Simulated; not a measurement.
## V_Al-H in Al2O3 (R-3c), charge 0

How does the lattice of Al2O3 (R-3c) respond to V_Al-H at charge 0, and which states lie at the filling edge? The model is a cell of 80 host atoms with 1 Al taken out and 1 H put in.

Calculated with an electronic-structure code; plane-wave PAW DFT, PBEsol; relaxation and single points of a defect supercell.

## Step 1: The structure

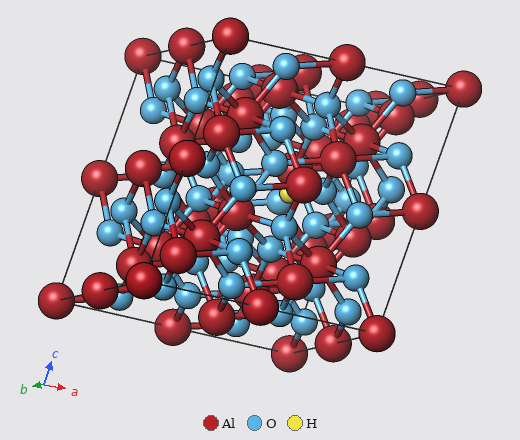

The starting structure, seen from a free direction (aluminium red, oxygen blue, hydrogen yellow). Bonds to atoms that aren't drawn are left out. Some periodic images of atoms are drawn too.

The cell holds 80 atoms: 31 Al, 48 O and 1 H. Cell: a = 10.280 Å, b = 10.280 Å, c = 10.280 Å, α = 55.3°, β = 55.3°, γ = 55.3°. It derives from Al2O3 (space group R-3c). Nearest the centre at fractional (0.426, 0.426, 0.426): H80 at 0.87 Å, O25 at 1.86 Å, O19 at 1.86 Å, O48 at 1.86 Å, O17 at 1.97 Å, O24 at 1.97 Å, O46 at 1.97 Å, Al1 at 2.66 Å.

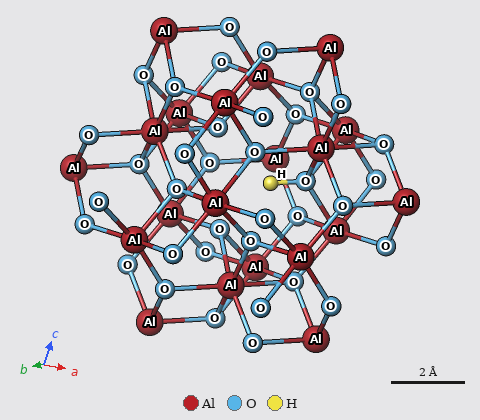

The atoms within 5 Å of the centre.

The host's dielectric constants go in as inputs: (3.30, 3.30, 3.26) for the electrons alone, (9.72, 9.72, 11.81) with the ions, computed on the host (DFPT, PBEsol).

The cell's shortest repeat is 9.5 Å.

Spin is on, and the cell's moment is fixed at 2 μB.

## Step 2: Relaxing the atoms, PBEsol

Each atom starts 0.05 Å or so off its site in a random direction. Forces are taken at one point at (¼, ¼, ¼). The moment is locked at 2 μB to get this spin state; other moments, where tried, are runs of their own.

q0_M2.relax/input.yaml reads:

```yaml
crystal:
  lattice:
    - [4.77386743, 2.75619364, 8.67653806]
    - [-4.77386743, 2.75619364, 8.67653806]
    - [0.0, -5.51238729, 8.67653806]
  atoms:
    - { symbol: Al, position: [0.32396044, 0.32396044, 0.32396044] }
    - { symbol: Al, position: [0.07396044, 0.07396044, 0.07396044] }
    - { symbol: Al, position: [0.17603956, 0.17603956, 0.17603956] }
    - { symbol: O, position: [0.22207012, 0.02792988, 0.375] }
    - { symbol: O, position: [0.47207012, 0.125, 0.27792988] }
    - { symbol: O, position: [0.02792988, 0.375, 0.22207012] }
    - { symbol: O, position: [0.375, 0.22207012, 0.02792988] }
    - { symbol: O, position: [0.125, 0.27792988, 0.47207012] }
    - { symbol: O, position: [0.27792988, 0.47207012, 0.125] }
    - { symbol: Al, position: [0.32396044, 0.32396044, 0.82396044] }
    - { symbol: Al, position: [0.42603956, 0.42603956, 0.92603956] }
    - { symbol: Al, position: [0.07396044, 0.07396044, 0.57396044] }
    - { symbol: Al, position: [0.17603956, 0.17603956, 0.67603956] }
    - { symbol: O, position: [0.22207012, 0.02792988, 0.875] }
    - { symbol: O, position: [0.47207012, 0.125, 0.77792988] }
    - { symbol: O, position: [0.02792988, 0.375, 0.72207012] }
    - { symbol: O, position: [0.375, 0.22207012, 0.52792988] }
    - { symbol: O, position: [0.125, 0.27792988, 0.97207012] }
    - { symbol: O, position: [0.27792988, 0.47207012, 0.625] }
    - { symbol: Al, position: [0.32396044, 0.82396044, 0.32396044] }
    - { symbol: Al, position: [0.42603956, 0.92603956, 0.42603956] }
    - { symbol: Al, position: [0.07396044, 0.57396044, 0.07396044] }
    - { symbol: Al, position: [0.17603956, 0.67603956, 0.17603956] }
    - { symbol: O, position: [0.22207012, 0.52792988, 0.375] }
    - { symbol: O, position: [0.47207012, 0.625, 0.27792988] }
    - { symbol: O, position: [0.02792988, 0.875, 0.22207012] }
    - { symbol: O, position: [0.375, 0.72207012, 0.02792988] }
    - { symbol: O, position: [0.125, 0.77792988, 0.47207012] }
    - { symbol: O, position: [0.27792988, 0.97207012, 0.125] }
    - { symbol: Al, position: [0.32396044, 0.82396044, 0.82396044] }
    - { symbol: Al, position: [0.42603956, 0.92603956, 0.92603956] }
    - { symbol: Al, position: [0.07396044, 0.57396044, 0.57396044] }
    - { symbol: Al, position: [0.17603956, 0.67603956, 0.67603956] }
    - { symbol: O, position: [0.22207012, 0.52792988, 0.875] }
    - { symbol: O, position: [0.47207012, 0.625, 0.77792988] }
    - { symbol: O, position: [0.02792988, 0.875, 0.72207012] }
    - { symbol: O, position: [0.375, 0.72207012, 0.52792988] }
    - { symbol: O, position: [0.125, 0.77792988, 0.97207012] }
    - { symbol: O, position: [0.27792988, 0.97207012, 0.625] }
    - { symbol: Al, position: [0.82396044, 0.32396044, 0.32396044] }
    - { symbol: Al, position: [0.92603956, 0.42603956, 0.42603956] }
    - { symbol: Al, position: [0.57396044, 0.07396044, 0.07396044] }
    - { symbol: Al, position: [0.67603956, 0.17603956, 0.17603956] }
    - { symbol: O, position: [0.72207012, 0.02792988, 0.375] }
    - { symbol: O, position: [0.97207012, 0.125, 0.27792988] }
    - { symbol: O, position: [0.52792988, 0.375, 0.22207012] }
    - { symbol: O, position: [0.875, 0.22207012, 0.02792988] }
    - { symbol: O, position: [0.625, 0.27792988, 0.47207012] }
    - { symbol: O, position: [0.77792988, 0.47207012, 0.125] }
    - { symbol: Al, position: [0.82396044, 0.32396044, 0.82396044] }
    - { symbol: Al, position: [0.92603956, 0.42603956, 0.92603956] }
    - { symbol: Al, position: [0.57396044, 0.07396044, 0.57396044] }
    - { symbol: Al, position: [0.67603956, 0.17603956, 0.67603956] }
    - { symbol: O, position: [0.72207012, 0.02792988, 0.875] }
    - { symbol: O, position: [0.97207012, 0.125, 0.77792988] }
    - { symbol: O, position: [0.52792988, 0.375, 0.72207012] }
    - { symbol: O, position: [0.875, 0.22207012, 0.52792988] }
    - { symbol: O, position: [0.625, 0.27792988, 0.97207012] }
    - { symbol: O, position: [0.77792988, 0.47207012, 0.625] }
    - { symbol: Al, position: [0.82396044, 0.82396044, 0.32396044] }
    - { symbol: Al, position: [0.92603956, 0.92603956, 0.42603956] }
    - { symbol: Al, position: [0.57396044, 0.57396044, 0.07396044] }
    - { symbol: Al, position: [0.67603956, 0.67603956, 0.17603956] }
    - { symbol: O, position: [0.72207012, 0.52792988, 0.375] }
    - { symbol: O, position: [0.97207012, 0.625, 0.27792988] }
    - { symbol: O, position: [0.52792988, 0.875, 0.22207012] }
    - { symbol: O, position: [0.875, 0.72207012, 0.02792988] }
    - { symbol: O, position: [0.625, 0.77792988, 0.47207012] }
    - { symbol: O, position: [0.77792988, 0.97207012, 0.125] }
    - { symbol: Al, position: [0.82396044, 0.82396044, 0.82396044] }
    - { symbol: Al, position: [0.92603956, 0.92603956, 0.92603956] }
    - { symbol: Al, position: [0.57396044, 0.57396044, 0.57396044] }
    - { symbol: Al, position: [0.67603956, 0.67603956, 0.67603956] }
    - { symbol: O, position: [0.72207012, 0.52792988, 0.875] }
    - { symbol: O, position: [0.97207012, 0.625, 0.77792988] }
    - { symbol: O, position: [0.52792988, 0.875, 0.72207012] }
    - { symbol: O, position: [0.875, 0.72207012, 0.52792988] }
    - { symbol: O, position: [0.625, 0.77792988, 0.97207012] }
    - { symbol: O, position: [0.77792988, 0.97207012, 0.625] }
    - { symbol: H, position: [0.518791, 0.357068, 0.447435] }
  host:
    repeats: [2, 2, 2]
    atoms:
      - { symbol: Al, position: [0.64792089, 0.64792089, 0.64792089] }
      - { symbol: Al, position: [0.85207911, 0.85207911, 0.85207911] }
      # ... 8 more atoms of the perfect host
basis:
  ecutwfc: 420
  xc_grid: 2
hamiltonian:
  xc: pbesol
kpoints:
  mp_grid: { grid: [1, 1, 1], shift: [0.25, 0.25, 0.25] }
magnetization:
  spin_polarized: true
  initial_magnetization: 2
  spin_locking: { lock_magnetization: hard }
scf:
  occupations: { method: fixed }
  max_iter: 80
output:
  forces: true
  charged_corrections:
    epsilon: [3.3, 3.3, 3.26]
    static_epsilon: [9.72, 9.72, 11.81]
    defect_position: [0.426048, 0.426048, 0.426048]
relax:
  f_tol: 0.02
  max_steps: 80
  random_displacement: { amplitude: 0.05, seed: 6044 }
checkpoint:
  write: "../q0_M2.relax.run"
  compress: false
  write_wavefunctions: true
  write_every: 100000
```

Launch:

```sh
$ dft run input.yaml --threads 8 --pin off --max-ram 22609MiB --backend cpu --events-out ev --progress --plain --runs-dir out
```

Numbers of over 12 decimals in the logs are rounded to 6 here.

What it wrote:

```text
[... repeated set-up lines and file paths are left out, and long positions are rounded to six places ...]
Engine: dft, aarch64-unknown-linux-gnu
Pseudopotentials: kind: paw
Pseudopotential: Al, paw, valence charge 3, recommended cutoff 420 eV (normal), Al.paw
Pseudopotential: O, paw, valence charge 6, recommended cutoff 420 eV (normal), O.paw
Pseudopotential: H, paw, valence charge 1, recommended cutoff 420 eV (normal), H.paw
Functional definition: PBEsol
  exchange = pbesol_x
  correlation = pbesol_c
Crystal: 80 atoms, lattice volume = 684.980 Å³
Basis set: ecut = 420 eV, 13367 PW (Γ), exchange–correlation on 144×144×144 points (8 copies of the dense FFT grid, shifted against one another)
Bands: 272, of which v1, the nominal top of the filled ones, is band 191 counted from 1 (190 counted from 0)
Symmetry: 1 space group operations
k-points: 1
Non-local potential: Al, projectors of the file, l = 0: 2, l = 1: 2, l = 2: 1
Non-local potential: O, projectors of the file, l = 0: 2, l = 1: 2, l = 2: 1
Non-local potential: H, projectors of the file, l = 0: 2, l = 1: 1
PAW form: soft (Blöchl's): semilocal exchange-correlation on the pseudo side does not see the compensation charge
PAW frozen core: Al, regenerated for the run's functional, and the local potential with it (the file was generated under x = pbe(κ = 0.804, μ = 0.219515), c = pbe(β = 0.066725))
PAW frozen core: O, regenerated for the run's functional, and the local potential with it (the file was generated under x = pbe(κ = 0.804, μ = 0.219515), c = pbe(β = 0.066725))
PAW one-centre angular grid: Al, 110 points (default); XC on 64 Gauss nodes
PAW one-centre angular grid: O, 110 points (default); XC on 64 Gauss nodes
PAW one-centre angular grid: H, 110 points (default); XC on 64 Gauss nodes
Initial density: superposition of atomic densities (chi_scale 0.1, normalization cell, long waves kept (reshape's long-wave potential 0.18 eV rms))
Starting moments: Σ|m| = 2 μB on 80 of 80 sites
Initial wavefunctions: pseudopotential atomic-orbital guess
Functional: x = pbesol(κ = 0.804, μ = 0.123457), c = pbesol(β = 0.046)
SCF iter   1: F=—  HF=-43335.762981 eV  |F-HF|=—  |Δ(HF+E_count)|=         —  Δρ=6.02e-2 (↑5.82e-2 ↓6.02e-2)  dr2=9.03e1  dr2_m=1.01e0  M=2.000 μB ∫|m|=2.031 μB  β_m=0.30  ethr=3.10e-3  ⟨swp⟩=5.0  Hψ=1642  notcnv=0  defer=156
preconditioner: auto → Resta (q_TF=auto, 2.475 Å⁻¹)  ε∞=3.3  [insulator: Δε(μ)=0.095 eV  Ē_g=18.142 eV  n_scr=174 (ndim 8)  ℏωp=27.7 eV  f_vac=0.000  ε∞_Penn≈3.3]
spin=Collinear: Resta preconditioning applied to the charge; magnetization (m = ρ↑ − ρ↓) channel mixes plain (no charge-response kernel on spin).
SCF iter   2: F=—  HF=-43315.976995 eV  |F-HF|=—  |Δ(HF+E_count)|=    1.98e1  Δρ=3.62e-2 (↑2.94e-2 ↓3.62e-2)  dr2=2.65e1  dr2_m=9.26e-1  M=2.000 μB ∫|m|=2.058 μB  β_m=0.42  ethr=3.10e-3  ⟨swp⟩=2.5  Hψ=927  notcnv=0  defer=158
SCF iter   3: F=—  HF=-43313.114415 eV  |F-HF|=—  |Δ(HF+E_count)|=    2.86e0  Δρ=4.18e-2 (↑1.75e-2 ↓4.18e-2)  dr2=2.22e1  dr2_m=1.62e0  M=2.000 μB ∫|m|=2.160 μB  β_m=0.35  ethr=3.10e-3  ⟨swp⟩=3.0  Hψ=967  notcnv=0  defer=158
SCF iter   4: F=—  HF=-43310.008970 eV  |F-HF|=—  |Δ(HF+E_count)|=    3.11e0  Δρ=2.25e-2 (↑1.16e-2 ↓2.25e-2)  dr2=5.77e0  dr2_m=5.28e-1  M=2.000 μB ∫|m|=2.140 μB  β_m=0.54  ethr=3.10e-3  ⟨swp⟩=2.5  Hψ=714  notcnv=0  defer=158
SCF iter   5: F=—  HF=-43310.584616 eV  |F-HF|=—  |Δ(HF+E_count)|=   5.76e-1  Δρ=2.90e-2 (↑7.95e-3 ↓2.90e-2)  dr2=9.63e0  dr2_m=9.55e-1  M=2.000 μB ∫|m|=2.185 μB  β_m=0.43  ethr=1.51e-3  ⟨swp⟩=2.0  Hψ=767  notcnv=0  defer=158
SCF iter   6: F=—  HF=-43309.953195 eV  |F-HF|=—  |Δ(HF+E_count)|=   6.31e-1  Δρ=2.11e-2 (↑3.58e-3 ↓2.11e-2)  dr2=5.08e0  dr2_m=5.71e-1  M=2.000 μB ∫|m|=2.180 μB  β_m=0.34  ethr=1.51e-3  ⟨swp⟩=2.0  Hψ=628  notcnv=0  defer=158
SCF iter   7: F=—  HF=-43309.688298 eV  |F-HF|=—  |Δ(HF+E_count)|=   2.65e-1  Δρ=1.73e-2 (↑1.98e-3 ↓1.73e-2)  dr2=3.17e0  dr2_m=4.09e-1  M=2.000 μB ∫|m|=2.170 μB  β_m=0.34  ethr=1.33e-3  ⟨swp⟩=1.5  Hψ=476  notcnv=0  defer=156
SCF iter   8: F=—  HF=-43309.556404 eV  |F-HF|=—  |Δ(HF+E_count)|=   1.32e-1  Δρ=1.84e-2 (↑1.10e-3 ↓1.84e-2)  dr2=3.03e0  dr2_m=5.11e-1  M=2.000 μB ∫|m|=2.186 μB  β_m=0.27  ethr=8.30e-4  ⟨swp⟩=1.5  Hψ=392  notcnv=0  defer=155
SCF iter   9: F=—  HF=-43309.464410 eV  |F-HF|=—  |Δ(HF+E_count)|=   9.20e-2  Δρ=5.35e-3 (↑1.01e-3 ↓5.35e-3)  dr2=2.11e-1  dr2_m=3.90e-2  M=2.000 μB ∫|m|=2.139 μB  β_m=0.33  ethr=7.94e-4  ⟨swp⟩=1.5  Hψ=562  notcnv=0  defer=156
SCF iter  10: F=—  HF=-43309.467710 eV  |F-HF|=—  |Δ(HF+E_count)|=   3.30e-3  Δρ=6.66e-3 (↑5.77e-4 ↓6.66e-3)  dr2=4.00e-1  dr2_m=6.92e-2  M=2.000 μB ∫|m|=2.141 μB  β_m=0.33  ethr=5.52e-5  ⟨swp⟩=2.0  Hψ=542  notcnv=0  defer=157
SCF iter  11: F=—  HF=-43309.480883 eV  |F-HF|=—  |Δ(HF+E_count)|=   1.32e-2  Δρ=8.40e-3 (↑6.58e-4 ↓8.40e-3)  dr2=6.86e-1  dr2_m=1.04e-1  M=2.000 μB ∫|m|=2.151 μB  β_m=0.33  ethr=5.52e-5  ⟨swp⟩=2.0  Hψ=683  notcnv=0  defer=158
SCF iter  12: F=—  HF=-43309.465151 eV  |F-HF|=—  |Δ(HF+E_count)|=   1.57e-2  Δρ=3.79e-3 (↑3.28e-4 ↓3.79e-3)  dr2=1.09e-1  dr2_m=2.20e-2  M=2.000 μB ∫|m|=2.149 μB  β_m=0.27  ethr=5.52e-5  ⟨swp⟩=2.0  Hψ=401  notcnv=0  defer=158
[...]
relax step   2: F+E_penalty+E_count = -43311.10918851 eV  Δ(F+E_penalty+E_count) = -1.647e0 eV  max|allowed force component| = 1.422e0 eV/Å  Δτ_max = 0.1210 Å  (14 SCF iters, dr2 threshold 1.00e-4 eV, accepted)
relax step   3: F+E_penalty+E_count = -43312.09544802 eV  Δ(F+E_penalty+E_count) = -9.863e-1 eV  max|allowed force component| = 7.235e-1 eV/Å  Δτ_max = 0.1977 Å  (20 SCF iters, dr2 threshold 1.00e-4 eV, accepted)
relax step   4: F+E_penalty+E_count = -43312.17423635 eV  Δ(F+E_penalty+E_count) = -7.879e-2 eV  max|allowed force component| = 2.218e0 eV/Å  Δτ_max = 0.1087 Å  (18 SCF iters, dr2 threshold 1.00e-4 eV, accepted)
relax step   5: F+E_penalty+E_count = -43312.25498479 eV  Δ(F+E_penalty+E_count) = -8.075e-2 eV  max|allowed force component| = 2.110e-1 eV/Å  Δτ_max = 0.0747 Å  (18 SCF iters, dr2 threshold 1.00e-4 eV, accepted)
relax step   6: F+E_penalty+E_count = -43312.06868755 eV  Δ(F+E_penalty+E_count) = +1.863e-1 eV  max|allowed force component| = 6.349e-1 eV/Å  Δτ_max = 0.0799 Å  (16 SCF iters, dr2 threshold 2.78e-6 eV, rejected (line search))
relax step   7: F+E_penalty+E_count = -43312.26330893 eV  Δ(F+E_penalty+E_count) = -8.324e-3 eV  max|allowed force component| = 6.309e-2 eV/Å  Δτ_max = 0.0400 Å  (21 SCF iters, accepted)
relax step   8: F+E_penalty+E_count = -43312.26580591 eV  Δ(F+E_penalty+E_count) = -2.497e-3 eV  max|allowed force component| = 5.434e-2 eV/Å  Δτ_max = 0.0114 Å  (18 SCF iters, accepted)
relax step   9: F+E_penalty+E_count = -43312.26722568 eV  Δ(F+E_penalty+E_count) = -1.420e-3 eV  max|allowed force component| = 2.965e-2 eV/Å  Δτ_max = 0.0112 Å  (18 SCF iters, accepted)
relax step  10: F+E_penalty+E_count = -43312.26746960 eV  Δ(F+E_penalty+E_count) = -2.439e-4 eV  max|allowed force component| = 3.066e-2 eV/Å  Δτ_max = 0.0163 Å  (15 SCF iters, accepted)
[...]
relax step  11: F+E_penalty+E_count = -43312.26793264 eV  Δ(F+E_penalty+E_count) = -4.630e-4 eV  max|allowed force component| = 1.843e-2 eV/Å  Δτ_max = 0.0065 Å  (16 SCF iters, accepted)
NSCF: frozen V_eff on 1 k-points
the band table was solved once a step of the walk had ended and its energy, with any forces and stress, was formed, with the checks that follow a solve (2862 applications of the Hamiltonian). They found nothing against the state; [...]
SCF converged after 16 iterations
Stability checked in part: among states of this total moment the steps that led to this state did not find it unstable. No probe was made; neither looks for a lower state of another moment (fixed_total_moment; see scf.lower_state_search)
Magnetization: 2.0000 μB (192.0000 up, 190.0000 down)
Absolute magnetization: 2.1592 μB (∫|ρ↑−ρ↓|, with the PAW one-centre terms)
Spin contamination: 0.0033 ħ² per cell (⟨S²⟩ above its minimum at these occupations)
Per-site moments (μB) at R_I (Å): [(-0.00183301, 0.776243), (-0.000179788, 0.765936), (-6.153650296733281e-5, 0.765330), [... 77 left out ...]
Free energy (F): -43312.267933 eV
Harris-Foulkes:  -43312.267933 eV  (|F-HF|=8.95e-10)
Internal energy: -43312.267933 eV  (E = F + TS)
E sigma→0 (E₀):  -43312.267933 eV
Fermi energy:    7.549949 (↑ 7.279488, ↓ 7.549949) eV
--- Per-component energies (eV) ---
  E_band       = 361.629415
  E_kinetic    = 9401.716986
  E_local      = -15991.126410  (includes V_loc(G=0)·N_el)
  E_nonlocal   = 2607.574737
  E_hartree    = 5858.589886
  E_xc         = -4808.918613
  E_vxc        = -5513.389638  (∫ρ·V_xc dr)
  E_paw        = -21439.361642  (= ΣΔE_a)
  E_vpaw       = -1860.445946  (= ΣTr[D̂ρ^β])
  E_aug_tail   = 0.119813  (compensation charges beyond the density's cutoff)
  E_ewald      = -18943.149819
  E_core_change = 2.287129  (= ΣΔE_core)
  E_smearing   = -0.000000  (= −TS)
  E_closure    = -0.000000  (closes the sum)
  Σ components = -43312.267933   (vs F -43312.267933, Δ=0.00e0)
--- Forces (eV/Å), atoms counted from 1 ---
  atom   1  Al     0.00518658     0.00449068     0.00080066
  atom   2  Al     0.00182648    -0.00049635    -0.00370318
  [... 14 atoms left out ...]
  atom  17  O      0.00631229    -0.00460974     0.00374113
  [... 1 atom left out ...]
  atom  19  O     -0.00106639     0.00346560    -0.00013819
  [... 4 atoms left out ...]
  atom  24  O     -0.00288837    -0.00569433     0.00585940
  atom  25  O      0.00043999     0.00242815     0.00428139
  [... 6 atoms left out ...]
  atom  32  Al     0.00270027     0.00427841     0.00105706
  [... 13 atoms left out ...]
  atom  46  O     -0.00299584    -0.00133559     0.00110325
  [... 1 atom left out ...]
  atom  48  O     -0.00104261    -0.01842815    -0.01686503
  [... 13 atoms left out ...]
  atom  62  Al    -0.00917714    -0.00252722    -0.00618384
  [... 17 atoms left out ...]
  atom  80  H      0.00076984     0.00555110     0.00200137
  max |Σ_I F_I| component: 6.75e-6 eV/Å
--- Band table (eV) ---
  k-point 0 ↑: bands = ["-11.8992", "-11.5196", "-11.1744", "-10.8365", [... 264 left out ...] "20.4238", "20.4400", "20.4758", "20.5084"]
  k-point 0 ↓: bands = ["-11.8738", "-11.5001", "-11.1388", "-10.8105", [... 264 left out ...] "20.4377", "20.4556", "20.4890", "20.5223"]
--- Relaxed structure (11 steps of the walk, 10 accepted, 0 SCFs on fresh bases) ---
  F+E_penalty+E_count = -43312.26793264 eV   max|allowed force component| = 1.843e-2 eV/Å
  atoms:
    - { symbol: Al, position: [0.329747, 0.326418, 0.327156] }
    - { symbol: Al, position: [0.074041, 0.073232, 0.073929] }
    [... 14 atoms left out ...]
    - { symbol: O, position: [0.374028, 0.205646, 0.530005] }
    [... 1 atom left out ...]
    - { symbol: O, position: [0.267252, 0.474189, 0.636262] }
    [... 4 atoms left out ...]
    - { symbol: O, position: [0.210239, 0.529917, 0.369930] }
    - { symbol: O, position: [0.475281, 0.636747, 0.265273] }
    [... 6 atoms left out ...]
    - { symbol: Al, position: [0.086565, 0.568894, 0.567306] }
    [... 13 atoms left out ...]
    - { symbol: O, position: [0.531132, 0.370344, 0.208290] }
    [... 1 atom left out ...]
    - { symbol: O, position: [0.628953, 0.276799, 0.469943] }
    [... 13 atoms left out ...]
    - { symbol: Al, position: [0.569862, 0.567195, 0.084657] }
    [... 17 atoms left out ...]
    - { symbol: H, position: [0.526372, 0.380748, 0.459073] }
```

Wall time 2.9 min (8 threads of Arm Neoverse V2, shared host); peak memory 2.4 GiB.

(Continued in part 2 of 2.)

[Logs are printed without paths, hosts, clocks, repeated set-up lines and the standing remarks that a program may print on its own settings, such as how far it seeks lower states.]

[Hosts, paths, dates, database ids (printed as entryN), source tags and the programs' standing remarks are cut or masked in the printed files.]

[A defect's name tells the site on which it was built; relaxed atoms can leave that site.]

[For some hosts the program warned that the k-mesh of the response run may be too coarse for force constants and the static dielectric constant; such warnings are not shown here.]
